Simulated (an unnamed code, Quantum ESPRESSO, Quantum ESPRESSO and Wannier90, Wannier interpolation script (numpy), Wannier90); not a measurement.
# LiPd: spin Hall conductivity from Wannier functions

Wanted: a Wannier model of LiPd with spin–orbit coupling and its spin Hall conductivity.

Calculated with Quantum ESPRESSO and Wannier90; PBE, plane waves, spinors with spin–orbit coupling; Wannier interpolation.

In doubt: a PseudoDojo file used here is known to give poor structures and forces, which bears on pressures, cells, forces and phonons.

### 1. The structure

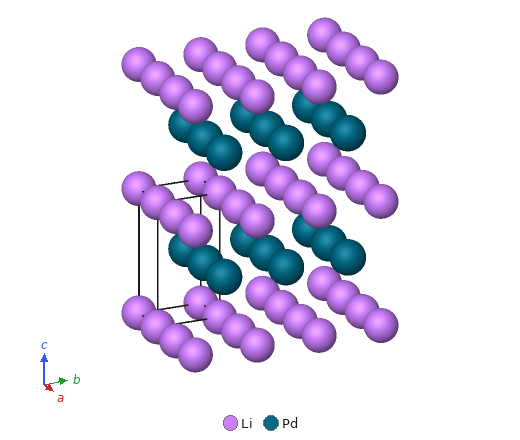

Start, viewed slightly off an axis; lithium purple, palladium blue. 3×3×2 cells are drawn. Some periodic images of atoms are drawn too.

The cell is taken from the Crystallography Open Database. 

### 2. SCF on spinors

Without spin–orbit coupling the spin Hall conductivity of a non-magnetic crystal vanishes, so the run uses two-component states. It also sets the energy scale for the windows of the Wannier step.

File scf.in:

```
&control
  calculation = 'scf', prefix = 'w', outdir = './tmp', pseudo_dir = './pseudo'
/
&system
  ibrav = 0, nat = 2, ntyp = 2
  ecutwfc = 70
  occupations = 'smearing', smearing = 'fd', degauss = 0.003675
  nbnd = 39
  noncolin = .true., lspinorb = .true.
/
&electrons
  conv_thr = 1e-09, mixing_beta = 0.4, mixing_mode = 'plain', electron_maxstep = 100
/
CELL_PARAMETERS angstrom
 2.76730000 0.00000000 0.00000000
 -1.38365000 2.39655210 0.00000000
 0.00000000 0.00000000 4.13060000
ATOMIC_SPECIES
 Li 1.0 Li.upf
 Pd 1.0 Pd.upf
ATOMIC_POSITIONS crystal
 Li 0.00000000 0.00000000 0.00000000
 Pd 0.33333333 0.66666667 0.50000000
K_POINTS automatic
 9 9 5 0 0 0
```

Launch:

```console
> OMP_NUM_THREADS=1 mpirun -n 2 pw.x -nk 2 -in scf.in > scf.out
```

The log of the run:

```text
[excerpt: banner, timings and solver notes left out]
Program PWSCF v.7.5 starts
     bravais-lattice index     =            0
     lattice parameter (alat)  =       5.2294  a.u.
     unit-cell volume          =     184.8642 (a.u.)^3
     number of atoms/cell      =            2
     number of atomic types    =            2
     number of electrons       =        21.00
     number of Kohn-Sham states=           39
     kinetic-energy cutoff     =      70.0000  Ry
     charge density cutoff     =     280.0000  Ry
     scf convergence threshold =      1.0E-09
     mixing beta               =       0.4000
     number of iterations used =            8  plain     mixing
     Exchange-correlation= PBE
                           (   1   4   3   4   0   0   0)
     Non magnetic calculation with spin-orbit
     celldm(1)=   5.229439  celldm(2)=   0.000000  celldm(3)=   0.000000
     celldm(4)=   0.000000  celldm(5)=   0.000000  celldm(6)=   0.000000
     crystal axes: (cart. coord. in units of alat)
               a(1) = (   1.000000   0.000000   0.000000 )
               a(2) = (  -0.500000   0.866025   0.000000 )
               a(3) = (   0.000000   0.000000   1.492646 )
     reciprocal axes: (cart. coord. in units 2 pi/alat)
               b(1) = (  1.000000  0.577350 -0.000000 )
               b(2) = (  0.000000  1.154701  0.000000 )
               b(3) = (  0.000000 -0.000000  0.669951 )
     PseudoPot. # 1 for Li read from file:
     ./pseudo/Li.upf
     Pseudo is Norm-conserving, Zval =  3.0
     Generated using ONCVPSP code by D. R. Hamann
     PseudoPot. # 2 for Pd read from file:
     ./pseudo/Pd.upf
     Pseudo is Norm-conserving + core correction, Zval = 18.0
     Generated using ONCVPSP code by D. R. Hamann
     atomic species   valence    mass     pseudopotential
     Li                3.00     1.00000     Li( 1.00)
     Pd               18.00     1.00000     Pd( 1.00)
     12 Sym. Ops. (no inversion) found
   Cartesian axes
     site n.     atom                  positions (alat units)
         1        Li     tau(   1) = (   0.0000000   0.0000000   0.0000000  )
         2        Pd     tau(   2) = (  -0.0000000   0.5773503   0.7463231  )
     number of k points=    36  Fermi-Dirac smearing, width (Ry)=  0.0037
                       cart. coord. in units 2pi/alat
        k(    1) = (   0.0000000   0.0000000   0.0000000), wk =   0.0024691
        k(    2) = (   0.0000000   0.0000000   0.1339902), wk =   0.0049383
[... cut ...]
   -33.6992 -33.6991   8.2044   8.2926   8.3248   8.4114   9.3770   9.4336
     9.8420   9.8816  10.1901  10.2292  14.2515  14.2627  15.8062  15.8480
    18.2582  18.3062  19.7566  19.7772  22.1883  22.2750  23.7758  23.8311
    28.7727  28.8681  31.4153  31.4732  33.8425  33.9612  34.5755
          k = 0.3333 0.5774 0.0000 (  1827 PWs)   bands (ev):
   -72.0874 -72.0874 -40.9800 -40.9792 -36.5628 -36.5599 -36.4944 -36.4934
   -33.6960 -33.6951   8.7442   8.8077   8.9063   8.9140   9.1132   9.1648
     9.2328   9.2712   9.3738   9.4041  15.0876  15.1234  15.7591  15.7597
    18.2367  18.3356  23.1430  23.1651  23.2328  23.2922  23.7415  23.8265
    26.2002  26.2847  26.3382  26.3445  28.1207  28.2137  38.5396
          k = 0.3333 0.5774 0.1340 (  1827 PWs)   bands (ev):
   -72.0874 -72.0874 -40.9800 -40.9793 -36.5623 -36.5599 -36.4945 -36.4937
   -33.6965 -33.6958   8.7377   8.7429   8.7771   8.9142   9.0537   9.2049
     9.2577   9.2803   9.6383   9.6432  15.5407  15.5415  15.6524  15.6547
    18.1543  18.2408  21.1841  21.2172  21.8405  21.9922  23.3195  23.3937
    28.2774  28.3881  28.5631  28.6954  29.4520  29.4588  38.4188
          k = 0.3333 0.5774 0.2680 (  1836 PWs)   bands (ev):
   -72.0875 -72.0875 -40.9801 -40.9794 -36.5613 -36.5597 -36.4949 -36.4944
   -33.6972 -33.6971   8.5269   8.6196   8.8282   8.9154   8.9924   9.1506
     9.2511   9.3685  10.1720  10.1818  14.9970  14.9975  16.9594  17.0094
    18.0374  18.1048  19.5707  19.6260  19.6458  19.7391  23.5442  23.6151
    29.6222  29.7738  31.4974  31.5849  33.9357  33.9370  35.3680
     the Fermi energy is    12.0437 ev
!    total energy              =    -285.42942897 Ry
     estimated scf accuracy    <          6.3E-10 Ry
     smearing contrib. (-TS)   =      -0.00020683 Ry
     internal energy E=F+TS    =    -285.42922214 Ry
     The total energy is F=E-TS. E is the sum of the following terms:
     one-electron contribution =    -148.85375190 Ry
     hartree contribution      =      81.74936640 Ry
     xc contribution           =     -45.79220024 Ry
     ewald contribution        =    -172.53263640 Ry
     convergence has been achieved in  11 iterations
     XML data file, charge density, pseudopotentials, collected wavefunctions
     Called by init_run:
     Called by electrons:
     Called by c_bands:
     Called by *egterg:
     Called by h_psi:
                                        0.00s GPU  (     712 calls)
     General routines
     Parallel routines
=------------------------------------------------------------------------------=
   JOB DONE.
=------------------------------------------------------------------------------=
=------------------------------------------------------------------------------=
   JOB DONE.
=------------------------------------------------------------------------------=
```

Wall time 43 s (2 MPI ranks of Arm Neoverse V1, shared host).

Read from the output:

```
Fermi energy : 12.04 eV
```

The run, held to time reversal, converged; its Fermi energy lies at 12.04 eV on this program's zero.

### 3. States along a path

A path that lies mostly off the mesh serves as the test of the interpolation.

File bands.in:

```
&control
  calculation = 'bands', prefix = 'w', outdir = './tmp', pseudo_dir = './pseudo', verbosity = 'low'
/
&system
  ibrav = 0, nat = 2, ntyp = 2
  ecutwfc = 70
  occupations = 'smearing', smearing = 'fd', degauss = 0.003675
  nbnd = 39
  noncolin = .true., lspinorb = .true.
/
&electrons
  conv_thr = 1e-09, mixing_beta = 0.4, mixing_mode = 'plain', electron_maxstep = 100, diago_full_acc = .true.
/
CELL_PARAMETERS angstrom
 2.76730000 0.00000000 0.00000000
 -1.38365000 2.39655210 0.00000000
 0.00000000 0.00000000 4.13060000
ATOMIC_SPECIES
 Li 1.0 Li.upf
 Pd 1.0 Pd.upf
ATOMIC_POSITIONS crystal
 Li 0.00000000 0.00000000 0.00000000
 Pd 0.33333333 0.66666667 0.50000000
K_POINTS crystal_b
6
 0.00000000 0.00000000 0.00000000 10
 0.50000000 0.00000000 0.00000000 10
 0.33333333 0.33333333 0.00000000 10
 0.00000000 0.00000000 0.00000000 10
 0.00000000 0.00000000 0.50000000 10
 0.50000000 0.00000000 0.50000000 10
```

Launch:

```console
> OMP_NUM_THREADS=1 mpirun -n 2 pw.x -nk 2 -in bands.in > bands.out
```

The log of the run:

```text
[excerpt: banner, timings and solver notes left out]
[banner, memory and clock lines left out]
     bravais-lattice index     =            0
     lattice parameter (alat)  =       5.2294  a.u.
     unit-cell volume          =     184.8642 (a.u.)^3
     number of atoms/cell      =            2
     number of atomic types    =            2
     number of electrons       =        21.00
     number of Kohn-Sham states=           39
     kinetic-energy cutoff     =      70.0000  Ry
     charge density cutoff     =     280.0000  Ry
     Exchange-correlation= PBE
[...]
27.4613  27.4613  27.9225  27.9225  33.0532  33.0532  33.2440
          k = 0.5000 0.2887 0.3350 (  1816 PWs)   bands (ev):
   -72.0911 -72.0911 -40.9692 -40.9692 -36.5848 -36.5848 -36.4371 -36.4371
   -33.7016 -33.7016   7.3046   7.3046   7.9149   7.9149  10.0985  10.0985
    10.3774  10.3774  11.9290  11.9290  13.2798  13.2798  13.7130  13.7130
    18.4074  18.4074  19.6873  19.6873  25.2141  25.2141  27.2944  27.2944
    27.4249  27.4249  27.9285  27.9285  33.1867  33.1867  33.2366
     XML data file, pseudopotentials, collected wavefunctions
                                        0.00s GPU  (    1017 calls)
                                        0.00s GPU  (    1017 calls)
```

It took 38 s on 2 MPI ranks; 75 s of CPU time.

### 4. States on the Wannier mesh

This interface needs every point of a uniform mesh, without symmetry, and many empty states for the outer window.

File nscf.in:

```
&control
  calculation = 'nscf', prefix = 'w', outdir = './tmp', pseudo_dir = './pseudo', verbosity = 'low'
/
&system
  ibrav = 0, nat = 2, ntyp = 2
  ecutwfc = 70
  occupations = 'smearing', smearing = 'fd', degauss = 0.003675
  nbnd = 64
  noncolin = .true., lspinorb = .true.
  nosym = .true., noinv = .true.
/
&electrons
  conv_thr = 1e-09, mixing_beta = 0.4, mixing_mode = 'plain', electron_maxstep = 100, diago_full_acc = .true.
/
CELL_PARAMETERS angstrom
 2.76730000 0.00000000 0.00000000
 -1.38365000 2.39655210 0.00000000
 0.00000000 0.00000000 4.13060000
ATOMIC_SPECIES
 Li 1.0 Li.upf
 Pd 1.0 Pd.upf
ATOMIC_POSITIONS crystal
 Li 0.00000000 0.00000000 0.00000000
 Pd 0.33333333 0.66666667 0.50000000
K_POINTS crystal
144
 0.0000000000 0.0000000000 0.0000000000 0.00694444
 0.0000000000 0.0000000000 0.2500000000 0.00694444
 0.0000000000 0.0000000000 0.5000000000 0.00694444
 ... (the rest of the uniform mesh)
```

Launch:

```console
> OMP_NUM_THREADS=1 mpirun -n 2 pw.x -nk 2 -in nscf.in > nscf.out
```

The log of the run:

```text
[excerpt: banner, timings and solver notes left out]
[banner, memory and clock lines left out]
     bravais-lattice index     =            0
     lattice parameter (alat)  =       5.2294  a.u.
     unit-cell volume          =     184.8642 (a.u.)^3
     number of atoms/cell      =            2
     number of atomic types    =            2
     number of electrons       =        21.00
     number of Kohn-Sham states=           64
     kinetic-energy cutoff     =      70.0000  Ry
     charge density cutoff     =     280.0000  Ry
[...]
Dense  grid:    14549 G-vectors     FFT dimensions: (  27,  27,  45)
     The potential is recalculated from file :
     ./tmp/w.save/charge-density
     Starting wfcs are   22 randomized atomic wfcs +   42 random wfcs
     Band Structure Calculation
     End of band structure calculation
     Number of k-points >= 100: set verbosity='high' to print the bands.
     the Fermi energy is    11.6956 ev
     (compare with:    12.0437 eV, computed in scf)
     XML data file, pseudopotentials, collected wavefunctions
                                        0.00s GPU  (    2243 calls)
                                        0.00s GPU  (    2243 calls)
```

Run time: 3.4 min. Hardware: 2 MPI ranks.

### 5. Overlaps, projections and spin matrices

Overlaps between neighbouring points give spreads and the position operator; the spin matrices serve the spin current.

File pw2wan.in:

```
&inputpp
  outdir = './tmp', prefix = 'w', seedname = 'w'
  write_mmn = .true., write_amn = .true., write_spn = .true., spn_formatted = .true.
/
```

Launch:

```console
> OMP_NUM_THREADS=1 mpirun -n 2 pw2wannier90.x -in pw2wan.in > pw2wannier90.out
```

The log of the run:

```text
[excerpt: banner, timings and solver notes left out]
[banner, memory and clock lines left out]
     Reading nscf_save data
     ./tmp/w.save/
     IMPORTANT: XC functional enforced from input :
     Exchange-correlation= PBE
                           (   1   4   3   4   0   0   0)
     Any further DFT definition will be discarded
     Please, verify this is what you really want
     Reading collected, re-writing distributed wavefunctions
      Spin CASE ( non-collinear )
  Wannier mode is: standalone
  -----------------
  *** Reading nnkp
  -----------------
[...]
0.000000    0.000000    0.000000  1  1  1    1.000000
[... cut ...]
  *** Compute  A projections
  Number of local k points =      144
  AMN calculated
  ---------------
  *** Compute  M
  ---------------
  Number of local k points =      144
  MMN calculated
  ------------------
  *** Compute  Spin
  ------------------
  Number of local k points =      144
  SPIN calculated
  *** Orbital terms are not computed
  *** SHC terms are not computed
  ----------------
  *** Write bands
  ----------------
  *** Plot info is not printed
  *** Parity info is not printed
  ------------
  *** Stop pp
  ------------
     Internal routines:
     Internal routines:
```

Wall time 58 s (2 MPI ranks); 1.9 min of CPU time.

### 6. Wannier90

The subspace is chosen for smoothness across the zone with the frozen states kept; with no localisation steps the functions are the projections of the trial orbitals on that subspace.

File w.win:

```
num_wann = 26
num_bands = 54
exclude_bands = 1-10
dis_win_max = 48.82
dis_froz_max = 15.04
dis_num_iter = 40
dis_conv_tol = 1e-7
dis_mix_ratio = 0.8
num_iter = 0
conv_tol = 1e-6
conv_window = 4
num_print_cycles = 50
guiding_centres = true
spinors = true
spn_formatted = true
write_u_matrices = true
begin projections
f=0.000000,0.000000,0.000000:s;p
f=0.333333,0.666667,0.500000:s;p;d
end projections
begin unit_cell_cart
ang
 2.76730000 0.00000000 0.00000000
 -1.38365000 2.39655210 0.00000000
 0.00000000 0.00000000 4.13060000
end unit_cell_cart
begin atoms_frac
Li 0.00000000 0.00000000 0.00000000
Pd 0.33333333 0.66666667 0.50000000
end atoms_frac
mp_grid = 6 6 4
begin kpoints
 0.0000000000 0.0000000000 0.0000000000
 0.0000000000 0.0000000000 0.2500000000
 0.0000000000 0.0000000000 0.5000000000
 ... (the rest of the uniform mesh)
end kpoints
```

Launch:

```console
> OMP_NUM_THREADS=1 mpirun -n 2 wannier90.x w > wannier90.out
```

The log of the run:

```text
[excerpt: banners, tables of k-points and intermediate centres left out]
                                    SYSTEM
                                    ------
                              Lattice Vectors (Ang)
                    a_1     2.767300   0.000000   0.000000
                    a_2    -1.383650   2.396552   0.000000
                    a_3     0.000000   0.000000   4.130600
                   Unit Cell Volume:      27.39405  (Ang^3)
                        Reciprocal-Space Vectors (Ang^-1)
                    b_1     2.270511   1.310880  -0.000000
                    b_2     0.000000   2.621760   0.000000
                    b_3     0.000000  -0.000000   1.521131
 *----------------------------------------------------------------------------*
 |   Site       Fractional Coordinate          Cartesian Coordinate (Ang)     |
 +----------------------------------------------------------------------------+
 | li   1   0.00000   0.00000   0.00000   |    0.00000   0.00000   0.00000    |
 | pd   1   0.33333   0.66667   0.50000   |   -0.00000   1.59770   2.06530    |
 *----------------------------------------------------------------------------*
                                ------------
                                K-POINT GRID
[... cut ...]
  WF centre and spread    8  ( -0.000000, -0.049255,  0.000000 )     1.24215472
  WF centre and spread    9  (  0.000003,  1.597700,  2.065300 )     2.01756289
  WF centre and spread   10  (  0.000003,  1.597700,  2.065300 )     2.01756289
  WF centre and spread   11  ( -0.000007,  1.597705,  2.065300 )     2.08212124
  WF centre and spread   12  ( -0.000007,  1.597705,  2.065300 )     2.08212124
  WF centre and spread   13  ( -0.000001,  1.561506,  2.065300 )     2.31186262
  WF centre and spread   14  ( -0.000001,  1.561506,  2.065300 )     2.31186262
  WF centre and spread   15  ( -0.000002,  1.636303,  2.065300 )     2.31208979
  WF centre and spread   16  ( -0.000002,  1.636303,  2.065300 )     2.31208979
  WF centre and spread   17  (  0.000000,  1.597701,  2.065300 )     0.71318625
  WF centre and spread   18  (  0.000000,  1.597701,  2.065300 )     0.71318625
  WF centre and spread   19  (  0.000006,  1.588920,  2.065300 )     0.72894306
  WF centre and spread   20  (  0.000006,  1.588920,  2.065300 )     0.72894306
  WF centre and spread   21  ( -0.000000,  1.606572,  2.065300 )     0.72894329
  WF centre and spread   22  ( -0.000000,  1.606572,  2.065300 )     0.72894329
  WF centre and spread   23  (  0.000003,  1.597784,  2.065300 )     0.70454139
  WF centre and spread   24  (  0.000003,  1.597784,  2.065300 )     0.70454139
  WF centre and spread   25  (  0.000005,  1.597617,  2.065300 )     0.70454192
  WF centre and spread   26  (  0.000005,  1.597617,  2.065300 )     0.70454192
  Sum of centres and spreads (  0.000016, 28.761230, 37.175400 )    35.65020334
         Spreads (Ang^2)       Omega I      =    20.837268855
        ================       Omega D      =     0.027838579
                               Omega OD     =    14.785095884
    Final Spread (Ang^2)       Omega Total  =    35.650203318
 Writing checkpoint file w.chk... done
 *---------------------------------------------------------------------------*
 |                               PLOTTING                                    |
 *---------------------------------------------------------------------------*
 *===========================================================================*
 *===========================================================================*
 All done: wannier90 exiting
```

Wannier90's subspace iteration was stopped at its cap, which is common practice; the check of the interpolation is the first test of the model.

Read from the output:

```yaml
gauge_invariant_spread: 20.84 Å²
diagonal_spread: 0.02784 Å²
off_diagonal_spread: 14.79 Å²
total_spread: 35.65 Å²
```

[end of part 1 of 3]

[Logs and program files are shortened in this print: banners, set-up blocks, solver, clock and traceback lines can be left out without a mark of their own.]

[Logs are printed without paths, hosts, clocks, repeated set-up lines and the standing remarks that a program may print on its own settings, such as how far it seeks lower states.]

[Hosts, paths, dates, database ids (printed as entryN), source tags and the programs' standing remarks are cut or masked in the printed files.]

[Where a cell is said to come from a database of computed structures, the database is the Materials Project.]

[Lattice constants of own cells that a recipe calls measured were typed without a cited source.]
